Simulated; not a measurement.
# C₆H₅F₃Sn: a spread of methods and bases

How do the results and run time of C₆H₅F₃Sn respond when the settings are drawn wide?

Method: the settings change from run to run; program: unnamed code, Gaussian basis.

1 further run of the same task is left out (it didn't finish).

### 1 The geometry

The geometry comes from an earlier relaxation with PBE0-D4 in a triple-zeta def2 set; it is a stationary point, not always the lowest conformer. Sn takes a core potential in def2 sets; no spin-orbit term is included.

SMILES `[F][Sn]([F])([F])[c]1ccccc1`, 15 atoms, charge 0, spin multiplicity 1.

Atoms are counted from 1 here; the program's logs count them from 0.

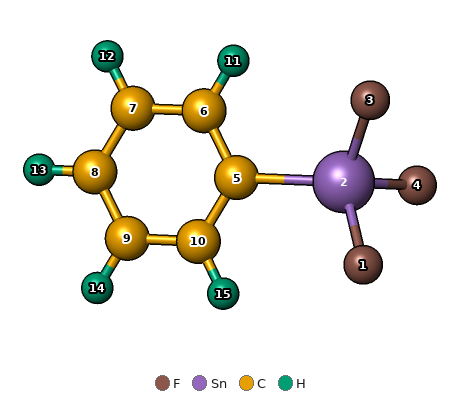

The geometry (fluorine brown, tin purple, carbon amber, hydrogen teal); atoms are numbered from 1 in the order of the file.

### 2 r2SCAN50/def2-mTZVP

Options: atoms shaken by 0.08 Å.

in.yaml reads:

```yaml
crystal:
  periodic: [false, false, false]
  atoms:
    - {symbol: F, position_ang: [-0.932180, -3.578564, 0.389976]}
    - {symbol: Sn, position_ang: [0.583171, -2.628712, -0.277060]}
    - {symbol: F, position_ang: [2.139518, -3.026265, 0.870105]}
    - {symbol: F, position_ang: [0.778946, -3.274174, -1.883620]}
    - {symbol: C, position_ang: [0.178105, -0.545252, -0.092532]}
    - {symbol: C, position_ang: [1.164306, 0.476889, 0.186314]}
    - {symbol: C, position_ang: [0.770669, 1.847261, 0.160646]}
    - {symbol: C, position_ang: [-0.382517, 2.190576, 0.039816]}
    - {symbol: C, position_ang: [-1.545504, 1.303784, -0.104135]}
    - {symbol: C, position_ang: [-1.216249, -0.001010, -0.229509]}
    - {symbol: H, position_ang: [2.199070, 0.097334, 0.210624]}
    - {symbol: H, position_ang: [1.606340, 2.527910, 0.203114]}
    - {symbol: H, position_ang: [-0.724246, 3.292388, 0.182805]}
    - {symbol: H, position_ang: [-2.401851, 1.670040, -0.020811]}
    - {symbol: H, position_ang: [-1.863969, -0.777581, -0.129076]}
basis:
  gaussian: {orbitals: def2-mTZVP}
hamiltonian: {xc: {name: r2SCAN50}}
```

Launch:

```console
> dft run in.yaml --threads 5 --pin off --events-out ev --progress --plain --max-ram 66560MiB --backend cpu
```

The log of the run:

```text
Functional definition: r2SCAN50
  name "r2SCAN50"
  cite "Bursch, Neugebauer, Ehlert & Grimme, J. Chem. Phys. 156, 134105 (2022) doi:10.1063/5.0086040"
  cite "Furness, Kaplan, Ning, Perdew & Sun, J. Phys. Chem. Lett. 11, 8208 (2020) doi:10.1021/acs.jpclett.0c02405"
  cite "Furness, Kaplan, Ning, Perdew & Sun, J. Phys. Chem. Lett. 11, 9248 (2020) doi:10.1021/acs.jpclett.0c03077"
  parent r2scan
  parameter a = 0.5
  parameter k0 = 0.174
  parameter k1 = 0.065
  parameter a1 = 4.9479
  exchange = (1 - a)*r2scan_x(k0 = k0, k1 = k1, a1 = a1) + a*exact_x
  correlation = r2scan_c
2497 factors; their error is unknown
mean field evaluation 1: about -20269.4216 eV, gradient 7.5e1 eV
mean field evaluation 2: about -20268.5399 eV, gradient 8.3e1 eV
mean field evaluation 4: about -20279.8786 eV, gradient 4.3e0 eV
mean field evaluation 8: about -20279.9275 eV, gradient 5.6e-2 eV
mean field evaluation 16: about -20280.1393 eV, gradient 3.3e-4 eV
mean field -20280.13927725 eV, -745.2813720670 hartree, gradient 9.0e-5 eV, S^2 0.000000; 0 other end points of the search recorded, 0 dependent functions left out
reference -20280.13928659 eV, -745.2813724101 hartree; 45, 45 occupied and 177, 177 virtual orbitals, 2497 factors
Total energy: -20280.13928659 eV, -745.2813724101 hartree
```

Wall time 9 s (5 threads of AMD EPYC 7R13, shared host); peak memory 0.86 GiB.

### 3 PBE-QIDH/def2-SVPD

This run has coordinates scaled by 1.12, a point charge of 2.00 e beside it, high accuracy.

in.yaml reads:

```yaml
crystal:
  periodic: [false, false, false]
  atoms:
    - {symbol: F, position_ang: [-0.995122, -4.032446, 0.497469]}
    - {symbol: Sn, position_ang: [0.600156, -2.798277, -0.179444]}
    - {symbol: F, position_ang: [2.312730, -3.353451, 0.954103]}
    - {symbol: F, position_ang: [1.027128, -3.574039, -2.111719]}
    - {symbol: C, position_ang: [0.109107, -0.510740, -0.038009]}
    - {symbol: C, position_ang: [1.261967, 0.513573, 0.186261]}
    - {symbol: C, position_ang: [0.929030, 2.027394, 0.281838]}
    - {symbol: C, position_ang: [-0.541966, 2.510651, 0.155978]}
    - {symbol: C, position_ang: [-1.688468, 1.485484, -0.062449]}
    - {symbol: C, position_ang: [-1.368641, -0.031080, -0.159745]}
    - {symbol: H, position_ang: [2.413408, 0.143507, 0.295396]}
    - {symbol: H, position_ang: [1.822642, 2.829614, 0.457536]}
    - {symbol: H, position_ang: [-0.797165, 3.694970, 0.231871]}
    - {symbol: H, position_ang: [-2.837572, 1.864811, -0.155433]}
    - {symbol: H, position_ang: [-2.271871, -0.826644, -0.320837]}
basis:
  gaussian: {orbitals: def2-SVPD, point_charges: [{charge: 2.00, position_ang: [4.975, -0.928, 0.065]}]}
hamiltonian: {xc: {name: PBE-QIDH}}
accuracy: high
```

Same command.

The log of the run, shortened:

```text
Functional definition: PBE-QIDH
  name "PBE-QIDH"
  cite "Brémond, Sancho-García, Pérez-Jiménez & Adamo, J. Chem. Phys. 141, 031101 (2014) doi:10.1063/1.4890314"
  cite "Perdew, Burke & Ernzerhof, Phys. Rev. Lett. 77, 3865 (1996) doi:10.1103/PhysRevLett.77.3865"
[...]
5510 factors; integrals over basis functions are off by at most 1.1e-8 eV
[...]
mean field -20228.79582658 eV, -743.3945350564 hartree, gradient 6.6e-8 eV, S^2 0.000000; 2 other end points of the search recorded, 0 dependent functions left out; unrestricted orbitals would lower it
13 core orbitals not correlated: weight in the atoms' cores, before any rotation towards them, 1.000 or more for the frozen orbitals, at most 0.000 for the correlated occupied ones
reference -20228.79582855 eV, -743.3945351288 hartree; 32, 32 occupied and 216, 216 virtual orbitals, 5510 factors
second order -50.54177399 eV of doubles, -0.00000000 eV of singles
Total energy: -20245.64308655 eV, -744.0136604408 hartree
```

It took 74 s on 5 threads of AMD EPYC 7R13, shared host; peak memory 2.7 GiB.

### 4 wB97X/ANO-RCC-VTZP

Options: high accuracy, the search for lower states set to full.

in.yaml reads:

```yaml
crystal:
  periodic: [false, false, false]
  atoms:
    - {symbol: F, position_ang: [-0.888502, -3.600398, 0.444168]}
    - {symbol: Sn, position_ang: [0.535853, -2.498461, -0.160218]}
    - {symbol: F, position_ang: [2.064938, -2.994152, 0.851877]}
    - {symbol: F, position_ang: [0.917078, -3.191106, -1.885463]}
    - {symbol: C, position_ang: [0.097417, -0.456018, -0.033936]}
    - {symbol: C, position_ang: [1.126756, 0.458547, 0.166305]}
    - {symbol: C, position_ang: [0.829491, 1.810173, 0.251641]}
    - {symbol: C, position_ang: [-0.483898, 2.241653, 0.139266]}
    - {symbol: C, position_ang: [-1.507561, 1.326325, -0.055758]}
    - {symbol: C, position_ang: [-1.222001, -0.027750, -0.142629]}
    - {symbol: H, position_ang: [2.154829, 0.128131, 0.263746]}
    - {symbol: H, position_ang: [1.627359, 2.526441, 0.408514]}
    - {symbol: H, position_ang: [-0.711755, 3.299081, 0.207027]}
    - {symbol: H, position_ang: [-2.533547, 1.665010, -0.138780]}
    - {symbol: H, position_ang: [-2.028456, -0.738075, -0.286462]}
basis:
  gaussian: {orbitals: ANO-RCC-VTZP}
hamiltonian: {xc: {name: wB97X}}
accuracy: high
scf: {lower_state_search: full}
output: {forces: true}
```

Launch:

```console
> dft run in.yaml --threads 5 --pin off --events-out ev --progress --plain --max-ram 66560MiB --backend cuda --devices 0, --max-vram 37GiB
```

The log of the run, shortened:

```text
Functional definition: wB97X
  name "wB97X"
  cite "Chai & Head-Gordon, J. Chem. Phys. 128, 084106 (2008) doi:10.1063/1.2834918"
  cite "Becke, J. Chem. Phys. 107, 8554 (1997) doi:10.1063/1.475007"
[...]
  # The coefficients of nought are those of the uniform gas.
[...]
      + exact_x_lr(omega)
[...]
      + integral(e_c_pw_opposite_spin*poly(b97_u_opposite, 1, cos1, cos2, cos3, cos4))
7814 factors; integrals over basis functions are off by at most 5.3e-9 eV
910 factors; integrals over basis functions are off by at most 1.9e-9 eV
[...]
mean field -182546.99015695 eV, -6708.4781534738 hartree, gradient 2.2e-8 eV, S^2 0.000000; 0 other end points of the search recorded, 0 dependent functions left out
[...]
reference -182546.99014844 eV, -6708.4781531610 hartree; 59, 59 occupied and 349, 349 virtual orbitals, 7814 factors
Total energy: -182546.99014844 eV, -6708.4781531610 hartree
[...]
Atom 5 at     1.126756     0.458547     0.166305 Å, force    -0.008730     0.036882     0.004802 eV/Å
Atom 6 at     0.829491     1.810173     0.251641 Å, force     0.043384     0.023117     0.007292 eV/Å
Atom 7 at    -0.483898     2.241653     0.139266 Å, force    -0.004566     0.021066     0.000734 eV/Å
Atom 8 at    -1.507561     1.326325    -0.055758 Å, force    -0.049360     0.003832    -0.004920 eV/Å
Atom 9 at    -1.222001    -0.027750    -0.142629 Å, force    -0.007474     0.037681     0.005062 eV/Å
Atom 10 at     2.154829     0.128131     0.263746 Å, force    -0.039427     0.009813    -0.003850 eV/Å
Atom 11 at     1.627359     2.526441     0.408514 Å, force    -0.043101    -0.032720    -0.008268 eV/Å
Atom 12 at    -0.711755     3.299081     0.207027 Å, force     0.011039    -0.050797    -0.003010 eV/Å
Atom 13 at    -2.533547     1.665010    -0.138780 Å, force     0.053066    -0.012977     0.004363 eV/Å
Atom 14 at    -2.028456    -0.738075    -0.286462 Å, force     0.032180     0.024519     0.005598 eV/Å
Dipole moment:    -0.262107     1.225533     0.070156 e Å
```

Wall time 2.1 min (1 × H100 (card shared with other runs) with 5 threads of AMD EPYC 7R13, shared host); peak host memory 3 GiB.

Largest force 0.165 eV/Å, dipole 6.03 D.

### 5 revPBE/def2-TZVPP

This run has density fitting with def2-universal-jkfit, D3(BJ) dispersion, high accuracy, the search for lower states set to off.

Edit in.yaml of step 4 so:

```diff
@@ -19,6 +19,6 @@
 basis:
-  gaussian: {orbitals: ANO-RCC-VTZP}
-hamiltonian: {xc: {name: wB97X}}
+  gaussian: {orbitals: def2-TZVPP, fitting: {mean_field: def2-universal-jkfit}}
+hamiltonian: {xc: {name: revPBE}, dispersion: d3bj}
 accuracy: high
-scf: {lower_state_search: full}
+scf: {lower_state_search: off}
 output: {forces: true}
```

Same command.

The log of the run, shortened:

```text
Functional definition: revPBE
  name "revPBE"
  cite "Zhang & Yang, Phys. Rev. Lett. 80, 890 (1998) doi:10.1103/PhysRevLett.80.890"
  cite "Perdew, Burke & Ernzerhof, Phys. Rev. Lett. 77, 3865 (1996) doi:10.1103/PhysRevLett.77.3865"
[...]
989 factors; integrals over basis functions are off by at most 1.6e0 eV
[...]
mean field -20290.84912503 eV, -745.6749517132 hartree, gradient 4.1e-8 eV, S^2 0.000000; 0 other end points of the search recorded, 0 dependent functions left out
[...]
reference -20290.84913282 eV, -745.6749519997 hartree; 45, 45 occupied and 354, 354 virtual orbitals, 989 factors
Total energy: -20291.92173449 eV, -745.7143693839 hartree
Atom 0 at    -0.888502    -3.600398     0.444168 Å, force    -0.685670    -0.518219     0.295419 eV/Å
Atom 1 at     0.535853    -2.498461    -0.160218 Å, force    -0.118779     0.565198     0.023843 eV/Å
[...]
Atom 7 at    -0.483898     2.241653     0.139266 Å, force    -0.090843     0.422697     0.026186 eV/Å
Atom 8 at    -1.507561     1.326325    -0.055758 Å, force    -0.370526     0.146126    -0.029618 eV/Å
Atom 9 at    -1.222001    -0.027750    -0.142629 Å, force    -0.318992    -0.307684    -0.066562 eV/Å
Atom 10 at     2.154829     0.128131     0.263746 Å, force     0.222635    -0.073566     0.021454 eV/Å
Atom 11 at     1.627359     2.526441     0.408514 Å, force     0.185099     0.162761     0.035932 eV/Å
Atom 12 at    -0.711755     3.299081     0.207027 Å, force    -0.051771     0.241034     0.015227 eV/Å
Atom 13 at    -2.533547     1.665010    -0.138780 Å, force    -0.236553     0.075307    -0.019542 eV/Å
Atom 14 at    -2.028456    -0.738075    -0.286462 Å, force    -0.173618    -0.155623    -0.030635 eV/Å
Dipole moment:    -0.247876     1.158704     0.067064 e Å
Checks for a lower state left out: stability, starts, cluster_reference, orbital_swaps, neighbouring_geometries, increment
```

Wall time 8 s (1 × H100 (card shared with other runs) with 5 threads of AMD EPYC 7R13, shared host); peak host memory 0.87 GiB.

Largest force 0.919 eV/Å, dipole 5.70 D.

### 6 PBEsol/def2-mTZVPP

This run has atoms shaken by 0.08 Å, high accuracy.

in.yaml reads:

```yaml
crystal:
  periodic: [false, false, false]
  atoms:
    - {symbol: F, position_ang: [-0.814584, -3.847114, 0.532955]}
    - {symbol: Sn, position_ang: [0.542059, -2.592566, -0.187088]}
    - {symbol: F, position_ang: [2.020349, -3.033035, 0.892724]}
    - {symbol: F, position_ang: [0.917789, -3.246870, -1.757216]}
    - {symbol: C, position_ang: [0.046085, -0.467657, -0.115022]}
    - {symbol: C, position_ang: [1.247536, 0.344905, 0.301431]}
    - {symbol: C, position_ang: [0.803488, 1.883084, 0.169800]}
    - {symbol: C, position_ang: [-0.355549, 2.311998, 0.104327]}
    - {symbol: C, position_ang: [-1.522722, 1.387626, -0.030121]}
    - {symbol: C, position_ang: [-1.237212, 0.035202, -0.270960]}
    - {symbol: H, position_ang: [2.268076, 0.203150, 0.277084]}
    - {symbol: H, position_ang: [1.762886, 2.731708, 0.524327]}
    - {symbol: H, position_ang: [-0.700919, 3.290144, 0.300260]}
    - {symbol: H, position_ang: [-2.544781, 1.690651, -0.252965]}
    - {symbol: H, position_ang: [-2.060087, -0.874757, -0.230650]}
basis:
  gaussian: {orbitals: def2-mTZVPP}
hamiltonian: {xc: {name: PBEsol}}
accuracy: high
```

Launch:

```console
> dft run in.yaml --threads 5 --pin off --events-out ev --progress --plain --max-ram 66560MiB --backend cpu
```

The log of the run:

```text
Functional definition: PBEsol
  name "PBEsol"
  cite "Perdew et al., Phys. Rev. Lett. 100, 136406 (2008) doi:10.1103/PhysRevLett.100.136406"
  cite "Perdew, Burke & Ernzerhof, Phys. Rev. Lett. 77, 3865 (1996) doi:10.1103/PhysRevLett.77.3865"
  parent pbesol
  exchange = pbesol_x
  correlation = pbesol_c
5307 factors; integrals over basis functions are off by at most 9.6e-8 eV
mean field evaluation 1: about -20195.2845 eV, gradient 1.0e2 eV
mean field evaluation 2: about -20123.5930 eV, gradient 2.1e2 eV
mean field evaluation 4: about -20213.7443 eV, gradient 3.5e1 eV
mean field evaluation 8: about -20216.8810 eV, gradient 7.3e-1 eV
mean field evaluation 16: about -20216.8750 eV, gradient 1.0e-3 eV
mean field -20216.87501822 eV, -742.9564534295 hartree, gradient 3.2e-8 eV, S^2 0.000000; 0 other end points of the search recorded, 0 dependent functions left out
reference -20216.87502437 eV, -742.9564536555 hartree; 45, 45 occupied and 202, 202 virtual orbitals, 5307 factors
Total energy: -20216.87502437 eV, -742.9564536555 hartree
```

It took 20 s on 5 threads of AMD EPYC 7R13, shared host; peak memory 1.8 GiB.

(Continued in part 2 of 2.)
